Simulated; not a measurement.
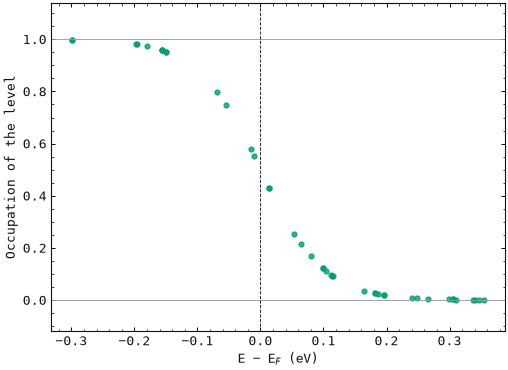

Occupations of the one-electron levels of the k mesh against their energy, from a run on La2MgNbO6, space group Fm-3m, 10 atoms in the cell, with the program.

**Which smearing scheme was used (Fermi-Dirac, Gaussian, Methfessel-Paxton or cold), and about what width?**

Fermi-Dirac smearing with a width of 0.05 eV. The occupations stay between 0 and 1 and have long exponential tails; the slope at the Fermi level is 1/(4 × width).

Run time: the run behind this (10 atoms in its input) took 58 s of wall time on one thread of Arm Neoverse V1. The host was shared, so the time is rough. The program was a development build.
